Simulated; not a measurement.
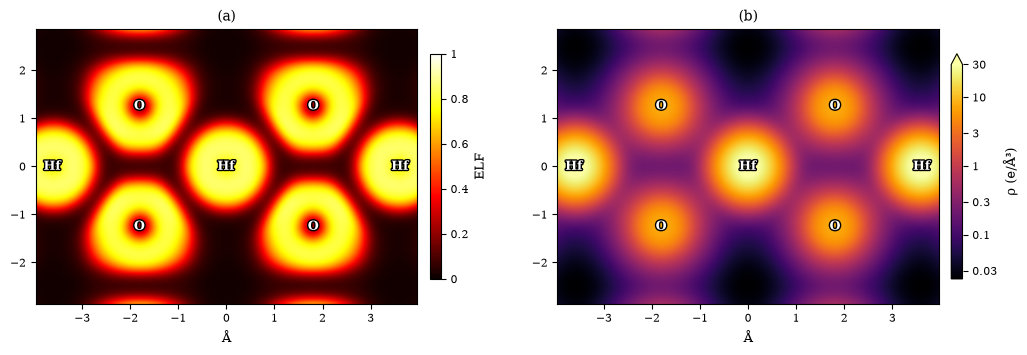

Figure 1: HfO₂. (a) ELF; (b) valence charge density (pseudo) on the (010) plane of the conventional cell.

Space group I4/mmm; changed on purpose from its base cell (zz strain of -2 %, PAW files); computed pressure about −12 GPa in this cell.

All numbers below come from DFT, LDA, PAW with the program's default frozen-core files, scalar-relativistic.

In a PAW calculation such maps are meaningful between the atoms, not at the nuclei.

Input

```
crystal:
  lattice:
    - [0.0, 2.5575, 2.50635]
    - [2.5575, 0.0, 2.50635]
    - [2.5575, 2.5575, 0.0]
  atoms:
    - { symbol: Hf, position: [0.0, 0.0, 0.0] }
    - { symbol: O, position: [0.25, 0.25, 0.25] }
    - { symbol: O, position: [0.75, 0.75, 0.75] }
kpoints:
  mp_grid: { grid: [8, 8, 8] }
scf:
  occupations: { method: fermi_dirac, width: 0.01 }
hamiltonian:
  xc: lda
  pseudopotentials: { kind: paw }
output:
  forces: true
  stress: true
  eigenvalues: true
  efg: { contact_densities: true }
  write_density: true
  write_potential: true
  elf: true
  volumetric_format: npy
```

Run with:

```sh
dft run input.yaml --threads 1 --pin off --max-ram 4096MiB --backend cpu --events-out ev --progress --plain --runs-dir out
```

Below, planes, directions and counts refer to the conventional cell (a = 3.62 Å, b = 3.62 Å, c = 5.01 Å, α = 90.00°, β = 90.00°, γ = 90.00°).

### What does the map show?

The section cuts through Hf and O sites.
Hf–O (2.20 Å): the density is about 0.57 e/Å³ at the midpoint; the ELF peaks at about 0.85 in the valence shell of O, 0.6 Å from its nucleus, and drops to about 0.15 between the two atoms; no shared electron pair shows on this line.
Between the atoms the lowest density in this plane is 0.02 e/Å³.
The features right at Hf lie inside the PAW spheres, where the map follows smoothed inner orbitals and isn't to be read closely.

Cost: the run behind this (3 atoms in its input) took 5.5 s (wall time) on one thread of Arm Neoverse V1, with a peak memory of 0.4 GiB. The host was shared with other jobs. The program was a development build.
